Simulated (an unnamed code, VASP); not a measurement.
# Cross-check of SnS2 (Berndtite-2T) between VASP and the unnamed code, part 2 of 2

One calculation is typed for both programs; each brings its own data sets and cutoff. How far apart do they land?

VASP 6.6.1 and the unnamed code.

So far: The starting structure; VASP: band structure, PBE0; the unnamed code: band structure, PBE0.

The database entry behind the starting cell differs from later determinations by our own check (c about 0.5 % short), so it need not match the best structure at ambient conditions.

### Step 4. Side by side

Known differences besides the PAW data sets themselves: exact exchange at q = 0 is treated differently, which shows on coarse meshes; VASP keeps PBE cores, the unnamed code makes them for the functional; the cutoff is 420 eV in the unnamed code and 400 eV in VASP; VASP takes a coarser grid for exact exchange (PRECFOCK = Fast). Total energies have different zeros and are not compared.

Compared:

```
                     quantity  unnamed  VASP  difference
gap over the path points (eV)   3.007  3.016      -0.009
```

Forces (eV/Å; atoms numbered as in POSCAR):

```
atom       unnamed x, y, z          VASP x, y, z
 Sn1   0.000, 0.000, 0.000   0.000, 0.000, 0.000
  S2  0.000, 0.000, -0.299  0.000, 0.000, -0.307
  S3   0.000, 0.000, 0.299   0.000, 0.000, 0.307
```

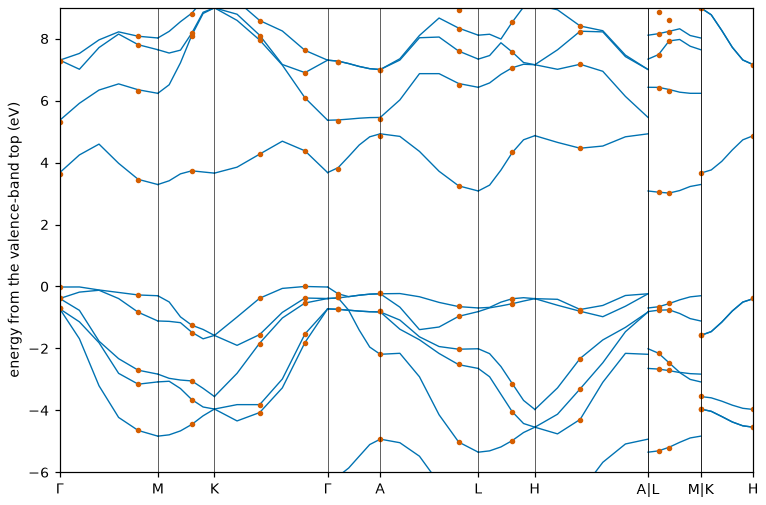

Bands from VASP (lines) and levels from the unnamed code (dots). Dots without a line are higher empty bands that the VASP plot leaves out.

Levels at points of the path, from each program's valence-band top (eV; 4 filled, then empty):

```
k (reciprocal lattice)                                 unnamed                                    VASP
     0.000 0.000 0.000  -0.71 -0.37 -0.37 -0.02 3.63 5.32 7.29  -0.72 -0.39 -0.39 -0.02 3.68 5.37 7.31
     0.400 0.000 0.000  -3.15 -2.69 -0.83 -0.26 3.44 6.32 7.80  -3.15 -2.70 -0.83 -0.27 3.46 6.35 7.81
     0.400 0.200 0.000  -3.66 -3.05 -1.49 -1.23 3.74 8.10 8.17  -3.65 -3.05 -1.48 -1.25 3.73 8.11 8.18
     0.200 0.200 0.000  -3.82 -1.84 -1.56 -0.37 4.28 7.94 8.09  -3.81 -1.83 -1.55 -0.38 4.27 7.96 8.11
     0.067 0.067 0.000   -1.54 -0.53 -0.37 0.00 4.37 6.07 6.89   -1.53 -0.53 -0.37 0.00 4.38 6.09 6.90
     0.000 0.000 0.100  -0.72 -0.35 -0.35 -0.24 3.79 5.33 7.25  -0.74 -0.37 -0.37 -0.24 3.84 5.38 7.28
     0.000 0.000 0.500  -0.81 -0.81 -0.22 -0.22 4.87 5.42 6.99  -0.82 -0.82 -0.24 -0.24 4.93 5.46 7.00
     0.400 0.000 0.500  -2.51 -2.02 -0.97 -0.64 3.24 6.52 7.59  -2.52 -2.03 -0.96 -0.65 3.25 6.55 7.60
     0.400 0.200 0.500  -4.06 -3.14 -0.56 -0.39 4.33 7.05 7.56  -4.04 -3.13 -0.56 -0.40 4.32 7.06 7.57
     0.200 0.200 0.500  -3.31 -2.33 -0.80 -0.74 4.47 7.17 8.22  -3.31 -2.32 -0.80 -0.74 4.46 7.17 8.24
```

The forces differ by 4.2 meV/Å r.m.s., which is 2.9 % of the r.m.s. force of 0.14 eV/Å (both taken over all components). Among the levels compared (up to four filled and three empty ones at each point), filled levels agree within 18 meV and empty ones within 60 meV.

### Step 5. The unnamed code: band structure, HSE06, spin-orbit coupling

Levels along a path test the potential and the projectors away from the mesh points.

Input file input.yaml:

```yaml
crystal:
  lattice:
    - [3.639, 0.0, 0.0]
    - [-1.8195, 3.1514664444, 0.0]
    - [0.0, 0.0, 5.868]
  atoms:
    - { symbol: Sn, position: [0.0, 0.0, 0.0] }
    - { symbol: S, position: [0.3333333333, 0.6666666667, 0.25] }
    - { symbol: S, position: [0.6666666667, 0.3333333333, 0.75] }
hamiltonian:
  xc: { exchange: pbe, correlation: pbe, exx: { coeff: 0.25, omega: 0.2 } }
  pseudopotentials: { kind: paw_fr }
magnetization:
  noncollinear: true
  spin_orbit: true
kpoints:
  mp_grid: { grid: [4, 4, 3] }
  band_path:
    path:
      - [0.0, 0.0, 0.0]
      - [0.4, 0.0, 0.0]
      - [0.4, 0.2, 0.0]
      - [0.2, 0.2, 0.0]
      - [0.06667, 0.06667, 0.0]
      - [0.0, 0.0, 0.1]
      - [0.0, 0.0, 0.5]
      - [0.4, 0.0, 0.5]
      - [0.4, 0.2, 0.5]
      - [0.2, 0.2, 0.5]
      - [0.5, 0.0, 0.4]
      - [0.5, 0.0, 0.3]
      - [0.33333, 0.33333, 0.0]
      - [0.33333, 0.33333, 0.5]
    npoints: 1
scf:
  occupations: { method: gaussian, width: 0.02 }
  n_extra_bands: 14
output:
  forces: true
  stress: true
  eigenvalues: true
```

Command:

```sh
> dft run input.yaml --threads 4 --pin off --max-ram 9216MiB --backend cpu --events-out ev --progress --plain --runs-dir out
```

Numbers of over 12 decimals in the logs are rounded to 6 here.

Log:

```text
[...]
non-collinear run that drives no moment, with spin-orbit: no starting moment large enough to seed its density (crystal.atoms[].spin), no starting occupations that ask for one, no magnetisation constraint and no magnetic field, so the semilocal B_xc is pinned to zero
Crystal: 3 atoms, lattice volume = 67.295 Å³
[...]
k-point 0: bands = [... 22 lower, 5.6917, 5.6917, 6.0207, 6.0207, 8.9977, 8.9977, 10.6300, 10.6300, ... 10 higher]
  k-point 1: bands = [... 22 lower, 5.7530, 5.7530, 5.8085, 5.8085, 9.9602, 9.9602, 10.6965, 10.6965, ... 10 higher]
  k-point 2: bands = [... 22 lower, 5.8036, 5.8036, 5.9128, 5.9128, 9.6346, 9.6346, 11.7841, 11.7841, ... 10 higher]
  k-point 8: bands = [... 22 lower, 4.8556, 4.8556, 5.6941, 5.6941, 9.7833, 9.7833, 12.3915, 12.3915, ... 10 higher]
[key lines of the parts left out:]
Magnetization: |M| = 0.0000 μB,  M = (+0.0000, +0.0000, +0.0000) μB
Free energy (F): -7832.471601 eV
Fermi energy:    7.188350 eV
P = ⅓ Tr σ = 1.2883 GPa (12.883 kbar)
```

Run time: 2.1 min. Hardware: 4 threads of Arm Neoverse V2, shared host; peak memory 1.4 GiB; 7.6 min of CPU time.

### Step 6. VASP: band structure, HSE06, spin-orbit coupling

The same cell, functional, mesh and smearing now go to VASP, with its own data sets and cutoff.

Input file INCAR:

```
SYSTEM = SnS2
PREC = Accurate
ENCUT = 400
EDIFF = 1E-06
NELM = 100
ISMEAR = 0
SIGMA = 0.02
LREAL = .FALSE.
ALGO = Normal
LHFCALC = .TRUE.
AEXX = 0.25
GGA = PE
HFSCREEN = 0.2
LASPH = .TRUE.
LNONCOLLINEAR = .TRUE.
MAGMOM = 0 0 0 0 0 0 0 0 0
NBANDS = 38
GGA_COMPAT = .FALSE.
LSORBIT = .TRUE.
PRECFOCK = Fast
LORBIT = 11
LWAVE = .FALSE.
LCHARG = .FALSE.
KPAR = 4
```

Input file POSCAR:

```
SnS2
1.0
    3.6390000000      0.0000000000      0.0000000000
   -1.8195000000      3.1514664444      0.0000000000
    0.0000000000      0.0000000000      5.8680000000
Sn S
1 2
Direct
    0.0000000000      0.0000000000      0.0000000000
    0.3333333333      0.6666666667      0.2500000000
    0.6666666667      0.3333333333      0.7500000000
```

Input file KPOINTS:

```
Automatic mesh
0
Gamma
4 4 3
0 0 0
```

Input file KPOINTS_OPT:

```
Line mode
6
Line-mode
Reciprocal
  0.00000000   0.00000000   0.00000000 GAMMA
  0.50000000   0.00000000   0.00000000 M

  0.50000000   0.00000000   0.00000000 M
  0.33333333   0.33333333   0.00000000 K

  0.33333333   0.33333333   0.00000000 K
  0.00000000   0.00000000   0.00000000 GAMMA

  0.00000000   0.00000000   0.00000000 GAMMA
  0.00000000   0.00000000   0.50000000 A

  0.00000000   0.00000000   0.50000000 A
  0.50000000   0.00000000   0.50000000 L

  0.50000000   0.00000000   0.50000000 L
  0.33333333   0.33333333   0.50000000 H

  0.33333333   0.33333333   0.50000000 H
  0.00000000   0.00000000   0.50000000 A

  0.50000000   0.00000000   0.50000000 L
  0.50000000   0.00000000   0.00000000 M

  0.33333333   0.33333333   0.00000000 K
  0.33333333   0.33333333   0.50000000 H
```

Potentials, in the order of the species: Sn_d and S (PBE family, release 64).

Command:

```sh
> mpirun -np 4 vasp_ncl
```

Log:

```text
[banner, memory and clock lines left out]
running    4 mpi-ranks, on    1 nodes
[...]
LDA part: xc-table for (Slater+PW92), standard interpolation
 found WAVECAR, reading the header
 POSCAR, INCAR and KPOINTS ok, starting setup
[...]
reading WAVECAR
 the WAVECAR file was read successfully
 initial charge from wavefunction
 entering main loop
       N       E                     dE             d eps       ncg     rms          rms(c)
DAV:   1    -0.161946209802E+02   -0.16195E+02   -0.42582E-01   790   0.607E+00    0.150E+00
DAV:   2    -0.162038958676E+02   -0.92749E-02   -0.44803E-02   736   0.130E+00    0.977E-01
DAV:   3    -0.162031862105E+02    0.70966E-03   -0.30363E-03  1054   0.439E-01    0.627E-01
DAV:   4    -0.162029536964E+02    0.23251E-03   -0.31668E-04   804   0.153E-01    0.361E-01
DAV:   5    -0.162028713591E+02    0.82337E-04   -0.60810E-05   848   0.759E-02    0.205E-01
DAV:   6    -0.162028434419E+02    0.27917E-04   -0.26235E-05   800   0.428E-02    0.114E-01
[...]
1 F= -.16202833E+02 E0= -.16202833E+02  d E =-.352397E-22  mag=     0.0000     0.0000     0.0000
 Start KPOINTS_OPT (optional k-point list driver)
k-point batch [1-9\54]
       N       E                     dE             ncg
DAV:   1     0.727015411240E+03   -0.35182E+04      750
DAV:   2    -0.144528938711E+04   -0.21723E+04      708
DAV:   3    -0.181971916467E+04   -0.37443E+03      794
DAV:   4    -0.184504425966E+04   -0.25325E+02      808
DAV:   5    -0.184586851988E+04   -0.82426E+00      984
DAV:   6    -0.184588974471E+04   -0.21225E-01     1000
DAV:   7    -0.184589030265E+04   -0.55794E-03     1010
DAV:   8    -0.184589031042E+04   -0.77650E-05      868
DAV:   9    -0.184589031054E+04   -0.12032E-06      564
[...]
k-point batch [46-54\54]
       N       E                     dE             ncg
DAV:   1     0.647217157917E+03   -0.67634E+04      722
DAV:   2    -0.153192308354E+04   -0.21791E+04      734
DAV:   3    -0.188849160091E+04   -0.35657E+03      758
DAV:   4    -0.190918922520E+04   -0.20698E+02      852
DAV:   5    -0.190985548757E+04   -0.66626E+00      962
DAV:   6    -0.190987500901E+04   -0.19521E-01      992
DAV:   7    -0.190987591971E+04   -0.91070E-03     1032
DAV:   8    -0.190987594115E+04   -0.21447E-04      834
DAV:   9    -0.190987594169E+04   -0.53492E-06      604
```

Hardware: 4 MPI ranks of AMD EPYC 7R43 (Zen 3), shared host.

From OUTCAR (step 6):

```text
 POSITION                                       TOTAL-FORCE (eV/Angst)
 -----------------------------------------------------------------------------------
      0.00000      0.00000      0.00000         0.000000      0.000000      0.000000
     -0.00000      2.10098      1.46700         0.000000      0.000000     -0.294631
      1.81950      1.05049      4.40100         0.000000     -0.000000      0.294631
 -----------------------------------------------------------------------------------
    total drift:                                0.000000      0.000000      0.000001

  FREE ENERGIE OF THE ION-ELECTRON SYSTEM (eV)
  ---------------------------------------------------
  free  energy   TOTEN  =       -16.2028334652 eV

  energy  without entropy=      -16.2028334652  energy(sigma->0) =      -16.20283347

 magnetization (x)
# of ion       s       p       d       tot
------------------------------------------
    1        0.000  -0.000  -0.000  -0.000
    2        0.000  -0.000   0.000  -0.000
    3        0.000  -0.000   0.000  -0.000
--------------------------------------------------
tot          0.000  -0.000  -0.000  -0.000

 magnetization (y)
# of ion       s       p       d       tot
------------------------------------------
    1        0.000  -0.000   0.000  -0.000
    2        0.000   0.000   0.000   0.000
    3        0.000  -0.000   0.000  -0.000
--------------------------------------------------
tot          0.000  -0.000   0.000  -0.000

 magnetization (z)
# of ion       s       p       d       tot
------------------------------------------
    1        0.000  -0.000   0.000  -0.000
    2        0.000   0.000   0.000   0.000
    3        0.000   0.000   0.000   0.000
--------------------------------------------------
tot          0.000  -0.000   0.000  -0.000

[... 1 part as in an earlier step ...]

[... 2 further parts left out ...]
[key lines of the parts left out:]
E-fermi :   4.2910
```

### Step 7. Differences

What differs besides the data sets and the points named for the pairs above, as far as they apply: spin-orbit coupling enters by fully relativistic files in the unnamed code and inside the spheres in VASP. Total energies have different zeros and are not compared.

Compared:

```
                     quantity  unnamed  VASP  difference
gap over the path points (eV)   2.321  2.325      -0.004
```

Forces (eV/Å; atoms numbered as in POSCAR):

```
atom       unnamed x, y, z          VASP x, y, z
 Sn1   0.000, 0.000, 0.000   0.000, 0.000, 0.000
  S2  0.000, 0.000, -0.284  0.000, 0.000, -0.295
  S3   0.000, 0.000, 0.284   0.000, 0.000, 0.295
```

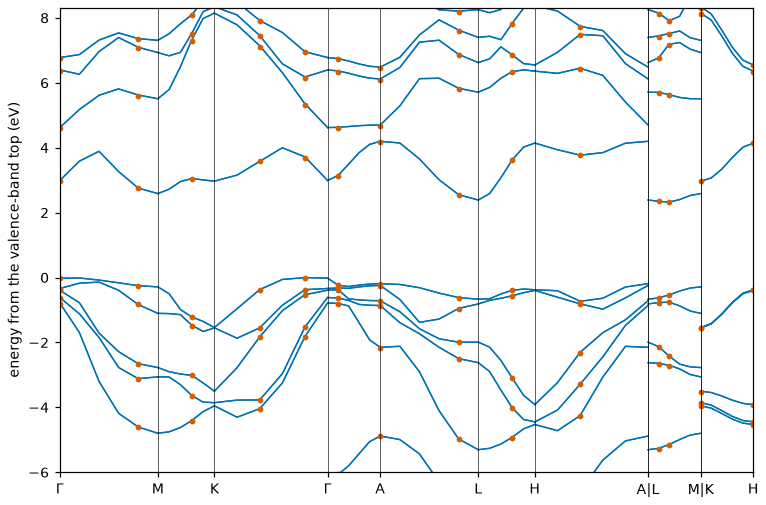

Bands from VASP (lines) and levels from the unnamed code (dots). Dots without a line are higher empty bands that the VASP plot leaves out.

Levels at points of the path, from each program's valence-band top (eV; 8 filled, then empty):

```
k (reciprocal lattice)                                                                        unnamed                                                                           VASP
     0.000 0.000 0.000  -0.62 -0.62 -0.40 -0.40 -0.34 -0.34 -0.02 -0.02 2.96 2.96 4.59 4.59 6.37 6.37  -0.61 -0.61 -0.39 -0.39 -0.34 -0.34 -0.02 -0.02 2.99 2.99 4.62 4.62 6.40 6.40
     0.400 0.000 0.000  -3.12 -3.12 -2.67 -2.67 -0.83 -0.83 -0.26 -0.26 2.75 2.75 5.60 5.60 7.08 7.08  -3.12 -3.12 -2.65 -2.65 -0.83 -0.83 -0.25 -0.25 2.76 2.76 5.62 5.62 7.10 7.10
     0.400 0.200 0.000  -3.64 -3.64 -3.02 -3.02 -1.48 -1.48 -1.21 -1.21 3.05 3.05 7.29 7.29 7.50 7.50  -3.63 -3.63 -3.01 -3.01 -1.47 -1.47 -1.21 -1.21 3.05 3.05 7.33 7.33 7.52 7.52
     0.200 0.200 0.000  -3.77 -3.77 -1.84 -1.84 -1.56 -1.56 -0.37 -0.37 3.58 3.58 7.11 7.11 7.43 7.43  -3.77 -3.77 -1.83 -1.83 -1.55 -1.55 -0.37 -0.37 3.58 3.58 7.14 7.14 7.46 7.46
     0.067 0.067 0.000    -1.53 -1.53 -0.54 -0.54 -0.38 -0.38 0.00 0.00 3.70 3.70 5.33 5.33 6.16 6.16    -1.52 -1.52 -0.53 -0.53 -0.37 -0.37 0.00 0.00 3.72 3.72 5.35 5.35 6.18 6.18
     0.000 0.000 0.100  -0.64 -0.64 -0.38 -0.38 -0.33 -0.33 -0.23 -0.23 3.12 3.12 4.60 4.60 6.34 6.34  -0.63 -0.63 -0.37 -0.37 -0.32 -0.32 -0.23 -0.23 3.15 3.15 4.63 4.63 6.37 6.37
     0.000 0.000 0.500  -0.88 -0.88 -0.72 -0.72 -0.25 -0.25 -0.20 -0.20 4.17 4.17 4.67 4.67 6.09 6.09  -0.86 -0.86 -0.71 -0.71 -0.24 -0.24 -0.19 -0.19 4.20 4.20 4.70 4.70 6.12 6.12
     0.400 0.000 0.500  -2.51 -2.51 -1.99 -1.99 -0.96 -0.96 -0.62 -0.62 2.55 2.55 5.80 5.80 6.86 6.86  -2.50 -2.50 -1.99 -1.99 -0.95 -0.95 -0.62 -0.62 2.55 2.55 5.83 5.83 6.88 6.88
     0.400 0.200 0.500  -4.03 -4.03 -3.10 -3.10 -0.57 -0.57 -0.40 -0.40 3.62 3.62 6.32 6.32 6.84 6.84  -4.01 -4.01 -3.10 -3.10 -0.56 -0.56 -0.39 -0.39 3.62 3.62 6.34 6.34 6.86 6.86
     0.200 0.200 0.500  -3.29 -3.29 -2.31 -2.31 -0.81 -0.81 -0.74 -0.74 3.77 3.77 6.43 6.43 7.46 7.46  -3.29 -3.29 -2.30 -2.30 -0.81 -0.81 -0.73 -0.73 3.77 3.77 6.45 6.45 7.49 7.49
```

The forces differ by 4.9 meV/Å r.m.s., which is 3.5 % of the r.m.s. force of 0.14 eV/Å (both taken over all components). Among the levels compared (up to four filled and three empty ones at each point), filled levels agree within 16 meV and empty ones within 34 meV.

### Step 8. What came out

```json
{
 "difference in gap over the path points (band structure, PBE0)": "-0.0090 eV",
 "difference in gap over the path points (band structure, HSE06, spin-orbit coupling)": "-0.0038 eV"
}
```

The difference in gap over the path points is -0.0090 eV (band structure, PBE0), within the 0.08 eV picked in this series as the mark of a large difference. Differences of this kind measure data sets and numerical settings, not the functional's error against experiment.

[Lines on the potential files, build, host, timing and source positions are cut from VASP's logs without a mark.]

[Logs are printed without paths, hosts, clocks, repeated set-up lines and the standing remarks that a program may print on its own settings, such as how far it seeks lower states.]

[Hosts, paths, dates, database ids (printed as entryN), source tags and the programs' standing remarks are cut or masked in the printed files.]
